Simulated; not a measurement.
# AlGaAs2: the cost of one run

Method: DFT PBE, scalar-relativistic, plane waves, PAW.

## 1. Starting point

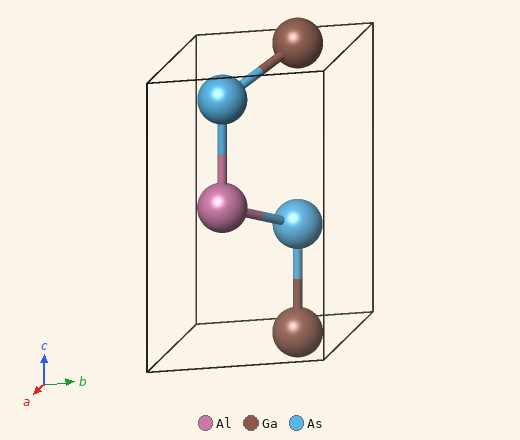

Start, viewed slightly off an axis; aluminium pink, gallium brown, arsenic blue. Atoms on the faces are drawn again on the opposite ones.

Structure file:

```cif
data_structure
_symmetry_space_group_name_H-M 'P3m1'
_symmetry_Int_Tables_number 156
_cell_length_a 3.8564
_cell_length_b 3.8564
_cell_length_c 6.3598
_cell_angle_alpha 90.000
_cell_angle_beta 90.000
_cell_angle_gamma 120.000
_cell_volume 81.91
loop_
_atom_site_label
_atom_site_type_symbol
_atom_site_symmetry_multiplicity
_atom_site_Wyckoff_symbol
_atom_site_fract_x
_atom_site_fract_y
_atom_site_fract_z
_atom_site_occupancy
Al1 Al 1 a 0.00000 0.00000 0.49998 1
Ga1 Ga 1 c 0.66667 0.33333 0.99998 1
As1 As 1 c 0.66667 0.33333 0.37402 1
As2 As 1 a 0.00000 0.00000 0.87402 1
```

The start is an ordering of an alloy on its end members' structure types: elements ordered on the sites of the GaAs type, Al/Ga on Ga (P3m1, No. 156).

## 2. A first look at the guess

The input, input.yaml:

```yaml
crystal:
  lattice:
    - [3.85637215, 0.0, 0.0]
    - [-1.92818607, 3.33971624, 0.0]
    - [0.0, 0.0, 6.35981302]
  atoms:
    - { symbol: Al, position: [0.66666667, 0.33333333, 0.49998409] }
    - { symbol: Ga, position: [0.33333333, 0.66666667, 0.99998409] }
    - { symbol: As, position: [0.33333333, 0.66666667, 0.3740159] }
    - { symbol: As, position: [0.66666667, 0.33333333, 0.8740159] }
basis:
  ecutwfc: 420
kpoints:
  mp_grid: { grid: [6, 6, 4] }
hamiltonian:
  xc: pbe
scf:
  occupations: { method: gaussian, width: 0.1 }
  lower_state_search: "off"
output:
  forces: true
  stress: true
  eigenvalues: true
```

On the command line:

```console
$ dft run input.yaml --threads 1 --pin off --max-ram 2560MiB --backend cpu --events-out ev --progress --plain --runs-dir out
```

What time and memory should one allow on 1 thread of Intel Xeon at 2.70GHz, shared host?

About 9.4 s, with a peak of 0.36 GiB.
